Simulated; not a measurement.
# NaGa4: which structure is lowest, part 4 of 4

Aim: relax 2 candidate structures of NaGa4 by the same steps and rank them by energy.

DFT PBE, scalar-relativistic, plane waves, PAW.

**8. Relaxing cell and atoms (candidate B)**

The input, input.yaml:

```yaml
crystal:
  lattice:
    - [-3.1166073078, 3.1166073078, 3.1166073078]
    - [3.1166073078, -3.1166073078, 3.1166073078]
    - [3.1166073078, 3.1166073078, -3.1166073078]
  atoms:
    - { symbol: Na, position: [0.0, 0.0, 0.0] }
    - { symbol: Ga, position: [0.5, 0.5, 0.5] }
    - { symbol: Ga, position: [0.5, 0.0, 0.0] }
    - { symbol: Ga, position: [0.0, 0.0, 0.5] }
    - { symbol: Ga, position: [0.0, 0.5, 0.0] }
basis:
  ecutwfc: 420
kpoints:
  mp_grid: { grid: [8, 8, 8] }
hamiltonian:
  xc: pbe
scf:
  occupations: { method: gaussian, width: 0.1 }
output:
  forces: true
  stress: true
  eigenvalues: true
  write_density: true
  write_potential: true
  elf: true
  volumetric_format: npy
relax:
  adjacent_minimum: "off"
  f_tol: 0.01
  max_steps: 80
  cell: { stress_tol: 0.05 }
```

On the command line:

```console
> dft run input.yaml --threads 1 --pin off --max-ram 2560MiB --backend cpu --events-out ev --progress --plain --runs-dir out
```

The program printed:

```text
Warning: RAYON_NUM_THREADS=1 ignored (pool sized by the plan → 1); use --threads N
Engine: dft, aarch64-unknown-linux-gnu
Pseudopotentials: kind: paw
Pseudopotential: Na, paw, valence charge 9, recommended cutoff 420 eV (normal), Na.paw
Pseudopotential: Ga, paw, valence charge 13, recommended cutoff 420 eV (normal), Ga.paw
Functional definition: PBE
  parameter kappa = 0.804
  parameter beta = 0.06672455060314922
  exchange = pbe_x(kappa = kappa, mu = beta*pi^2/3)
  correlation = pbe_c(beta = beta)
Crystal: 5 atoms, lattice volume = 121.089 Å³
Basis set: ecut = 420 eV, 2347 PW (Γ), exchange–correlation on 80×80×80 points (8 copies of the dense FFT grid, shifted against one another)
Bands: 37, of which v1, the nominal top of the filled ones, is band 31 counted from 1 (30 counted from 0)
Symmetry: 48 space group operations
Space group: Im-3m (ITA 229), of the structure as read, at distance tolerance 4.9e-5 Å
k-points: 29 of 512
Non-local potential: Na, projectors of the file, l = 0: 3, l = 1: 2, l = 2: 1
Non-local potential: Ga, projectors of the file, l = 0: 2, l = 1: 2, l = 2: 3, l = 3: 1
PAW form: soft (Blöchl's): semilocal exchange-correlation on the pseudo side does not see the compensation charge
PAW one-centre angular grid: Na, 110 points (default); XC on 64 Gauss nodes
PAW one-centre angular grid: Ga, 590 points (default); XC on 64 Gauss nodes
Initial density: superposition of atomic densities (neutral atoms: chi_scale 0, normalization atom), corrected by the library's trained network
Initial wavefunctions: pseudopotential atomic-orbital guess
Functional: x = pbe(κ = 0.804, μ = 0.2195149727645171), c = pbe(β = 0.06672455060314922)
SCF iter   1: F=—  HF=-16616.365936 eV  |F-HF|=—  |Δ(HF+E_count)|=         —  Δρ=1.34e-3  dr2=2.39e-3  ethr=1.77e-3  ⟨swp⟩=5.7  Hψ=3882  notcnv=0
preconditioner: auto → LDOS  [metal: Δε(μ)=0.019 eV  Ē_g=15.983 eV  σ=0.100 eV  W_gap=0.10  n_scr=18 (ndim 8)  ℏωp=25.9 eV  f_vac=0.014  D(μ)=2.66/eV (n_scr^D=12)  β→1.0]
SCF iter   2: F=—  HF=-16616.363963 eV  |F-HF|=—  |Δ(HF+E_count)|=   1.97e-3  Δρ=8.94e-4  dr2=4.49e-4  ethr=3.91e-6  ⟨swp⟩=2.0  Hψ=2197  notcnv=0
preconditioner: auto → Kerker (q_TF=auto, 2.434 Å⁻¹)  [metal: Δε(μ)=0.019 eV  Ē_g=16.001 eV  σ=0.100 eV  W_gap=0.11  n_scr=18 (ndim 8)  ℏωp=25.9 eV  f_vac=0.008  D(μ)=2.67/eV (n_scr^D=12)  β→0.5]
SCF iter   3: F=—  HF=-16616.363737 eV  |F-HF|=—  |Δ(HF+E_count)|=   2.26e-4  Δρ=2.63e-4  dr2=1.14e-4  ethr=7.35e-7  ⟨swp⟩=2.0  Hψ=1895  notcnv=0
SCF iter   4: F=—  HF=-16616.363779 eV  |F-HF|=—  |Δ(HF+E_count)|=   4.20e-5  Δρ=1.32e-4  dr2=1.78e-5  ethr=1.86e-7  ⟨swp⟩=2.0  Hψ=1809  notcnv=0
SCF iter   5: F=—  HF=-16616.363777 eV  |F-HF|=—  |Δ(HF+E_count)|=   2.16e-6  Δρ=5.46e-5  dr2=4.76e-6  ethr=2.92e-8  ⟨swp⟩=2.0  Hψ=1616  notcnv=0
SCF iter   6: F=—  HF=-16616.363780 eV  |F-HF|=—  |Δ(HF+E_count)|=   2.99e-6  Δρ=3.03e-5  dr2=8.61e-7  ethr=7.81e-9  ⟨swp⟩=2.0  Hψ=1927  notcnv=0
SCF iter   7: F=—  HF=-16616.363779 eV  |F-HF|=—  |Δ(HF+E_count)|=   1.93e-7  Δρ=1.01e-5  dr2=1.40e-7  ethr=1.41e-9  ⟨swp⟩=2.0  Hψ=1925  notcnv=0
SCF iter   8: F=-16616.363780 eV  HF=-16616.363780 eV  |F-HF|=2.07e-10  |Δ(HF+E_count)|=   1.23e-8  Δρ=2.54e-6  dr2=4.95e-9  ethr=1.64e-10  ⟨swp⟩=10.1  Hψ=6507  notcnv=0
SCF 1 converged in 8 iterations: F = -16616.363780 eV  dr2 = 4.95e-9
relax step   1: F+E_penalty+E_count = -16616.36377950 eV  Δ(F+E_penalty+E_count) = +0.000e0 eV  max|allowed force component| = 1.010e-28 eV/Å  Δτ_max = 0.0000 Å  P = +0.612 GPa  Ω = 121.089 Å³  (8 SCF iters, dr2 threshold 1.00e-7 eV, accepted)
Crystal: 5 atoms, lattice volume = 122.998 Å³
Initial density: handed on by an earlier stage of this run
Initial wavefunctions: those handed on with the density
iter 1 solved again at ethr=3.66e-7 eV; its pass at ethr=3.10e-3 eV (dr2=2.23e-4 eV) is discarded
SCF iter   1: F=—  HF=-16616.368386 eV  |F-HF|=—  |Δ(HF+E_count)|=         —  Δρ=3.74e-4  dr2=2.45e-4  ethr=3.66e-7  ⟨swp⟩=2.0  Hψ=5077  notcnv=0
preconditioner: auto → Kerker (q_TF=auto, 2.427 Å⁻¹)  [metal: Δε(μ)=0.019 eV  Ē_g=15.974 eV  σ=0.100 eV  W_gap=0.11  n_scr=18 (ndim 8)  ℏωp=25.7 eV  f_vac=0.010  D(μ)=2.69/eV (n_scr^D=12)]
SCF iter   2: F=—  HF=-16616.368332 eV  |F-HF|=—  |Δ(HF+E_count)|=   5.42e-5  Δρ=2.29e-4  dr2=1.01e-4  ethr=3.66e-7  ⟨swp⟩=2.1  Hψ=1957  notcnv=0
SCF iter   3: F=—  HF=-16616.368316 eV  |F-HF|=—  |Δ(HF+E_count)|=   1.59e-5  Δρ=1.06e-4  dr2=2.88e-5  ethr=1.65e-7  ⟨swp⟩=2.9  Hψ=1869  notcnv=0
SCF iter   4: F=—  HF=-16616.368307 eV  |F-HF|=—  |Δ(HF+E_count)|=   8.93e-6  Δρ=3.42e-5  dr2=3.79e-6  ethr=4.72e-8  ⟨swp⟩=2.0  Hψ=1844  notcnv=0
SCF iter   5: F=—  HF=-16616.368307 eV  |F-HF|=—  |Δ(HF+E_count)|=   4.42e-7  Δρ=1.89e-5  dr2=8.06e-7  ethr=6.22e-9  ⟨swp⟩=2.0  Hψ=1259  notcnv=0
SCF iter   6: F=-16616.368307 eV  HF=-16616.368307 eV  |F-HF|=4.19e-9  |Δ(HF+E_count)|=   8.35e-8  Δρ=4.39e-6  dr2=3.48e-8  ethr=8.20e-10  ⟨swp⟩=8.8  Hψ=6839  notcnv=0
SCF 2 converged in 6 iterations: F = -16616.368307 eV  dr2 = 3.48e-8
  Residual-converged pass: ⟨swp⟩=1.0  Hψ=1190  notcnv=0  max |occ|·‖R‖ = 7.1e-9 eV (tolerance 1.0e-8 eV)  dr2=3.48e-8  dr2_onsite=3.55e-8  max |Δocc| = 5.3e-11
relax step   2: F+E_penalty+E_count = -16616.36830659 eV  Δ(F+E_penalty+E_count) = -4.527e-3 eV  max|allowed force component| = 5.217e-29 eV/Å  Δτ_max = 0.0000 Å  P = +0.205 GPa  Ω = 122.998 Å³  energy of the carried Pulay correction = -3.043e-4 eV  (6 SCF iters, dr2 threshold 5.00e-7 eV, accepted)
Crystal: 5 atoms, lattice volume = 123.987 Å³
Basis set: ecut = 420 eV, 2491 PW (Γ), exchange–correlation on 80×80×80 points (8 copies of the dense FFT grid, shifted against one another)
iter 1 solved again at ethr=1.03e-7 eV; its pass at ethr=3.10e-3 eV (dr2=6.28e-5 eV) is discarded
SCF iter   1: F=—  HF=-16616.368829 eV  |F-HF|=—  |Δ(HF+E_count)|=         —  Δρ=1.88e-4  dr2=6.43e-5  ethr=1.03e-7  ⟨swp⟩=2.0  Hψ=4990  notcnv=0
preconditioner: auto → Kerker (q_TF=auto, 2.424 Å⁻¹)  [metal: Δε(μ)=0.019 eV  Ē_g=15.952 eV  σ=0.100 eV  W_gap=0.11  n_scr=18 (ndim 8)  ℏωp=25.6 eV  f_vac=0.010  D(μ)=2.69/eV (n_scr^D=12)]
SCF iter   2: F=—  HF=-16616.368814 eV  |F-HF|=—  |Δ(HF+E_count)|=   1.53e-5  Δρ=1.15e-4  dr2=2.70e-5  ethr=1.03e-7  ⟨swp⟩=2.0  Hψ=1950  notcnv=0
SCF iter   3: F=—  HF=-16616.368810 eV  |F-HF|=—  |Δ(HF+E_count)|=   4.49e-6  Δρ=5.23e-5  dr2=7.21e-6  ethr=4.42e-8  ⟨swp⟩=2.9  Hψ=1871  notcnv=0
SCF iter   4: F=—  HF=-16616.368807 eV  |F-HF|=—  |Δ(HF+E_count)|=   2.32e-6  Δρ=1.81e-5  dr2=1.04e-6  ethr=1.18e-8  ⟨swp⟩=2.0  Hψ=1844  notcnv=0
SCF iter   5: F=—  HF=-16616.368807 eV  |F-HF|=—  |Δ(HF+E_count)|=   1.26e-7  Δρ=9.85e-6  dr2=2.19e-7  ethr=1.70e-9  ⟨swp⟩=3.0  Hψ=1987  notcnv=0
SCF iter   6: F=-16616.368807 eV  HF=-16616.368807 eV  |F-HF|=1.71e-10  |Δ(HF+E_count)|=   2.33e-8  Δρ=2.31e-6  dr2=9.30e-9  ethr=1.73e-10  ⟨swp⟩=7.7  Hψ=6102  notcnv=0
SCF 3 converged in 6 iterations: F = -16616.368807 eV  dr2 = 9.30e-9
relax step   3: F+E_penalty+E_count = -16616.36880716 eV  Δ(F+E_penalty+E_count) = -5.006e-4 eV  max|allowed force component| = 1.714e-29 eV/Å  Δτ_max = 0.0000 Å  P = +0.009 GPa  Ω = 123.987 Å³  energy of the carried Pulay correction = -4.600e-4 eV  (6 SCF iters, dr2 threshold 1.05e-7 eV, accepted)
Initial wavefunctions: pseudopotential atomic-orbital guess (no wavefunctions were taken with the density)
iter 1 solved again at ethr=1.55e-7 eV; its pass at ethr=3.10e-3 eV (dr2=9.45e-5 eV) is discarded
SCF iter   1: F=—  HF=-16616.362989 eV  |F-HF|=—  |Δ(HF+E_count)|=         —  Δρ=5.66e-4  dr2=9.57e-6  ethr=1.55e-7  ⟨swp⟩=2.4  Hψ=6102  notcnv=0
preconditioner: auto → Kerker (q_TF=auto, 2.424 Å⁻¹)  [metal: Δε(μ)=0.055 eV  Ē_g=15.949 eV  σ=0.100 eV  W_gap=0.28  n_scr=18 (ndim 8)  ℏωp=25.6 eV  f_vac=0.010  D(μ)=2.68/eV (n_scr^D=12)]
SCF iter   2: F=—  HF=-16616.367666 eV  |F-HF|=—  |Δ(HF+E_count)|=   4.68e-3  Δρ=2.87e-4  dr2=2.43e-6  ethr=1.57e-8  ⟨swp⟩=2.9  Hψ=1894  notcnv=0
SCF iter   3: F=—  HF=-16616.369211 eV  |F-HF|=—  |Δ(HF+E_count)|=   1.55e-3  Δρ=3.12e-5  dr2=9.18e-8  ethr=3.98e-9  ⟨swp⟩=3.0  Hψ=1924  notcnv=0
SCF iter   4: F=—  HF=-16616.369229 eV  |F-HF|=—  |Δ(HF+E_count)|=   1.74e-5  Δρ=5.61e-6  dr2=3.03e-8  ethr=1.50e-10  ⟨swp⟩=2.0  Hψ=1846  notcnv=0
SCF iter   5: F=—  HF=-16616.369229 eV  |F-HF|=—  |Δ(HF+E_count)|=   1.24e-7  Δρ=2.63e-6  dr2=1.32e-8  ethr=4.96e-11  ⟨swp⟩=2.0  Hψ=1660  notcnv=0
SCF iter   6: F=—  HF=-16616.369229 eV  |F-HF|=—  |Δ(HF+E_count)|=   2.38e-8  Δρ=1.05e-6  dr2=2.95e-9  ethr=2.16e-11  ⟨swp⟩=2.2  Hψ=1410  notcnv=0
SCF iter   7: F=—  HF=-16616.369229 eV  |F-HF|=—  |Δ(HF+E_count)|=   2.41e-9  Δρ=4.64e-7  dr2=5.10e-10  ethr=4.84e-12  ⟨swp⟩=2.0  Hψ=1257  notcnv=0
SCF iter   8: F=—  HF=-16616.369229 eV  |F-HF|=—  |Δ(HF+E_count)|=  8.73e-11  Δρ=2.27e-7  dr2=1.55e-10  ethr=1.00e-12  ⟨swp⟩=2.0  Hψ=1604  notcnv=0
SCF iter   9: F=-16616.369229 eV  HF=-16616.369229 eV  |F-HF|=3.64e-12  |Δ(HF+E_count)|=  4.37e-11  Δρ=2.21e-8  dr2=2.46e-12  ethr=1.00e-12  ⟨swp⟩=5.6  Hψ=4110  notcnv=0
SCF 4 converged in 9 iterations: F = -16616.369229 eV  dr2 = 2.46e-12
relax step   4: F+E_penalty+E_count = -16616.36922870 eV  Δ(F+E_penalty+E_count) = -4.215e-4 eV  max|allowed force component| = 8.309e-30 eV/Å  Δτ_max = 0.0000 Å  P = +0.005 GPa  Ω = 123.987 Å³  stress off target by 5.02e-3 GPa  SCF on the basis re-selected at this cell (its energy is not comparable with the rows above)  (9 SCF iters)
basis re-selected at this cell: Δ(F+E_penalty+E_count) = -4.215e-4 eV, ΔP = -0.004 GPa vs the last step (what re-selecting the basis moved, of the pressure what is left beyond the Pulay correction that the steps carried, after the strain that the cell walked since its last selection, with what the two solves' SCF thresholds leave and, on support functions, any second-order correction that the steps lacked; it is no measure of the basis error at this ecutwfc). This SCF's stress stands 5.02e-3 GPa from its target on what of the cell is left free (relax.cell.stress_tol is 5.00e-2 GPa) and its largest allowed force component is 8.31e-30 eV/Å (relax.f_tol is 1.00e-2 eV/Å): within both
SCF converged after 9 iterations
Free energy (F): -16616.369229 eV
Harris-Foulkes:  -16616.369229 eV  (|F-HF|=3.64e-12)
Internal energy: -16616.355833 eV  (E = F + TS)
E sigma→0 (E₀):  -16616.362531 eV
Entropy (-TS):   -0.013395 eV (-2.679 meV/atom)
Fermi energy:    5.669062 eV
--- Per-component energies (eV) ---
  E_band       = -542.599436
  E_kinetic    = 574.480370
  E_local      = -9641.636390  (includes V_loc(G=0)·N_el)
  E_nonlocal   = 1800.943936
  E_hartree    = 4327.625063
  E_xc         = -313.456546
  E_vxc        = -278.011865  (∫ρ·V_xc dr)
  E_paw        = -8200.282006  (= ΣΔE_a)
  E_vpaw       = -1653.625049  (= ΣTr[D̂ρ^β])
  E_aug_tail   = -0.000598  (compensation charges beyond the density's cutoff)
  E_ewald      = -5164.029663
  E_smearing   = -0.013395  (= −TS)
  E_closure    = 0.000000  (closes the sum)
  Σ components = -16616.369229   (vs F -16616.369229, Δ=0.00e0)
--- Forces (eV/Å), atoms counted from 1 ---
  atom   1  Na    -0.00000000    -0.00000000    -0.00000000
  atom   2  Ga     0.00000000     0.00000000     0.00000000
  atom   3  Ga     0.00000000    -0.00000000    -0.00000000
  atom   4  Ga     0.00000000     0.00000000    -0.00000000
  atom   5  Ga     0.00000000    -0.00000000    -0.00000000
  max |Σ_I F_I| component: 1.85e-29 eV/Å
--- Stress (GPa, compression-positive) ---
        0.005021      -0.000000      -0.000000
       -0.000000       0.005021       0.000000
        0.000000      -0.000000       0.005021
  P = ⅓ Tr σ = 0.0050 GPa (0.050 kbar)
--- Band table (eV; the first three rows and the last of 29) ---
  k-point 0: bands = ["-46.3036", "-18.2648", "-18.2648", "-18.2648", "-9.2656", "-9.2656", "-9.2401", "-9.1990", "-9.1990", "-9.1937", "-9.1937", "-9.1937", "-9.1523", "-9.1523", "-9.1523", "-9.1251", "-9.1251", "-9.1251", "-9.0905", "-9.0905", "-9.0905", "-9.0360", "-9.0360", "-9.0360", "-2.8832", "2.2194", "2.2194", "2.2194", "4.7979", "4.7979", "4.7979", "5.3431", "5.3431", "5.3431", "9.4422", "9.4422", "9.9026"]
  k-point 1: bands = ["-46.3036", "-18.2654", "-18.2651", "-18.2648", "-9.2623", "-9.2577", "-9.2356", "-9.1960", "-9.1958", "-9.1945", "-9.1890", "-9.1889", "-9.1547", "-9.1521", "-9.1514", "-9.1278", "-9.1249", "-9.1246", "-9.0940", "-9.0920", "-9.0919", "-9.0454", "-9.0406", "-9.0405", "-2.7709", "1.7647", "2.0335", "2.0536", "4.7963", "4.8452", "5.2054", "5.3730", "5.4547", "5.7373", "9.7464", "9.8901", "10.2655"]
  k-point 2: bands = ["-46.3036", "-18.2670", "-18.2659", "-18.2648", "-9.2533", "-9.2352", "-9.2235", "-9.2026", "-9.1868", "-9.1818", "-9.1764", "-9.1758", "-9.1617", "-9.1517", "-9.1494", "-9.1359", "-9.1238", "-9.1228", "-9.1043", "-9.0960", "-9.0956", "-9.0716", "-9.0532", "-9.0527", "-2.4363", "0.8123", "1.6997", "1.7394", "4.6941", "4.7120", "5.6439", "5.9104", "6.1978", "6.7312", "9.3801", "9.6466", "10.6606"]
  k-point 28: bands = ["-46.3036", "-18.2692", "-18.2692", "-18.2692", "-9.2531", "-9.2531", "-9.2531", "-9.2024", "-9.2024", "-9.2024", "-9.1476", "-9.1476", "-9.1476", "-9.1302", "-9.1302", "-9.1302", "-9.1298", "-9.1298", "-9.1298", "-9.1127", "-9.0815", "-9.0815", "-9.0328", "-9.0328", "-0.2870", "-0.2870", "-0.2870", "2.4490", "3.0230", "3.0230", "5.0749", "6.9723", "6.9723", "6.9723", "12.1514", "12.1514", "12.1514"]
--- Relaxed structure (3 steps of the walk, 3 accepted, 1 SCFs on fresh bases) ---
  F+E_penalty+E_count = -16616.36922870 eV   max|allowed force component| = 8.309e-30 eV/Å   (the final SCF, on the basis selected at the relaxed cell)
  cell:  # Å, volume = 123.9866 Å³
    - [-3.141267221478407, 3.141267221478407, 3.141267221478407]
    - [3.141267221478407, -3.141267221478407, 3.141267221478407]
    - [3.141267221478407, 3.141267221478407, -3.141267221478407]
  atoms:
    - { symbol: Na, position: [1.400703000455226e-34, -5.664607722435432e-34, -4.428693310268639e-34] }
    - { symbol: Ga, position: [0.5, 0.5, 0.5] }
    - { symbol: Ga, position: [0.5, 0.0, 0.0] }
    - { symbol: Ga, position: [0.0, 0.0, 0.5] }
    - { symbol: Ga, position: [0.0, 0.5, 0.0] }
```

Run time: 61 s. Hardware: 1 thread of Arm Neoverse N1, shared host; peak memory 0.43 GiB.

The steps of the relaxation:

```csv
step,E - E(step 1) (eV/cell),largest force component (eV/Å),pressure (GPa),volume (Å³)
1,0.0000,0.0000,0.61,121.09
2,-0.0045,0.0000,0.21,123.00
3,-0.0050,0.0000,0.01,123.99
4,-0.0054,0.0000,0.01,123.99
```

Step 1 is the start. Step 4 repeats the geometry before it on a plane-wave basis chosen anew for that cell, so its energy need not be comparable with the rows above.

Lengths and angles in the start's conventional setting:

|  | before | after | change |
| --- | --- | --- | --- |
| a (Å) | 6.233 | 6.283 | +0.8 % |
| b (Å) | 6.233 | 6.283 | +0.8 % |
| c (Å) | 6.233 | 6.283 | +0.8 % |
| volume (Å³/atom) | 24.22 | 24.80 | +2.4 % |
| shortest distance (Å) | 2.699 | 2.720 | +0.8 % |
| space group (0.01 Å) | Im-3m | Im-3m | same |

The run keeps the 48 symmetry operations of the start, so it could not have lowered the symmetry.

Axes a, b and c in the maps are those of this run's conventional cell (a, b, c = 6.283, 6.283, 6.283 Å).

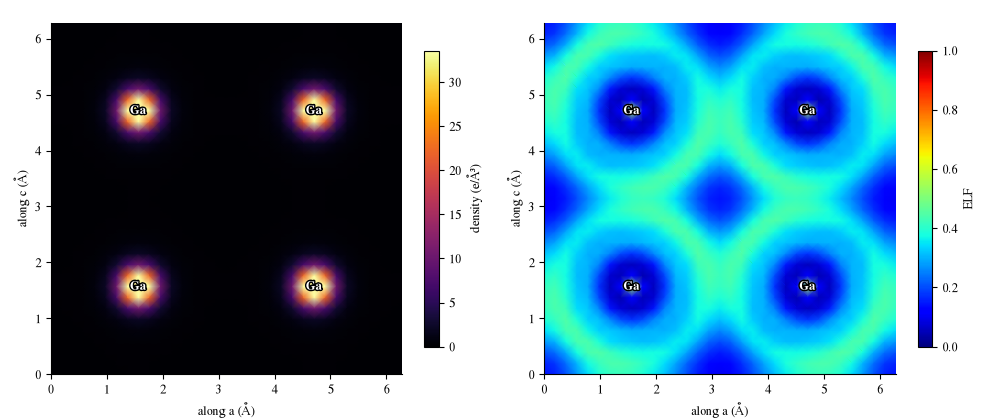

Density (left) and ELF (right) in a lattice plane of the grid's cell (edges 6.28 and 6.28 Å, at 0.250 of the third edge), which holds Ga. Only atoms in the plane are labelled; the density scale stops at 33.58 e/Å³. Both are smooth fields of the valence electrons: close to the nuclei they are not physical.

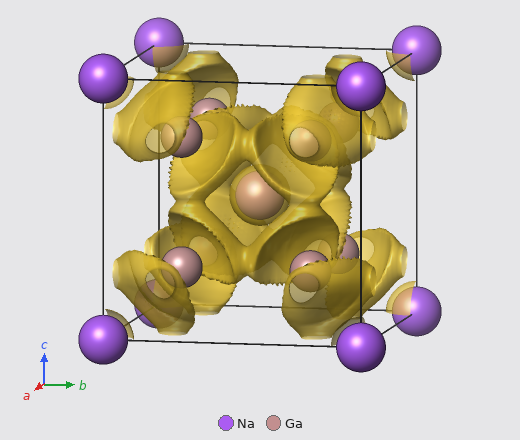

Surface of ELF = 0.40, drawn in one cell.

Maxima of ELF outside the ion cores: 0.46 beside Ga, off the lines to its neighbours, 1.3 Å from Ga.

**9. What came out**

What follows sums up all 4 parts. Changes of volume or cell count from the first structure of part 1.

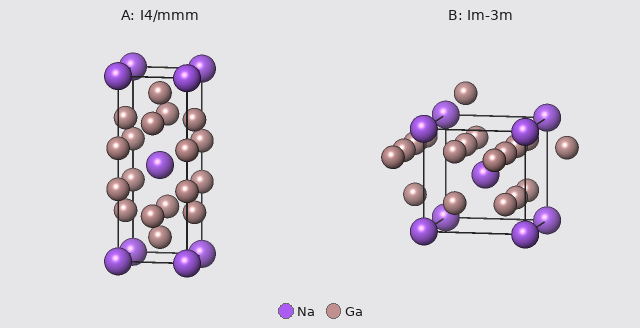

The relaxed structures, one cell each, at one scale.

Formation energies count from the elements, computed with the same settings in runs not shown here.

```
candidate                                                  start  space group at the end  atoms  volume (Å³/atom)  energy above the lowest (meV/atom)  gap on the mesh (eV)  formation energy (eV/atom)
        A  structure reported for this formula (I4/mmm, No. 139)                  I4/mmm      5             20.70                                 0.0                  0.00                      -0.146
        B                             SiF4 type (I-43m, No. 217)                   Im-3m      5             24.80                               572.6                  0.00                      +0.427
```

In words: The lowest is A, in I4/mmm; B follows 573 meV/atom higher. The ranking holds among these candidates alone. Candidate B ended in another space group than at the start: I-43m to Im-3m. With -0.15 eV/atom the lowest lies under the elements, which doesn't yet make it stable against other compounds of them.
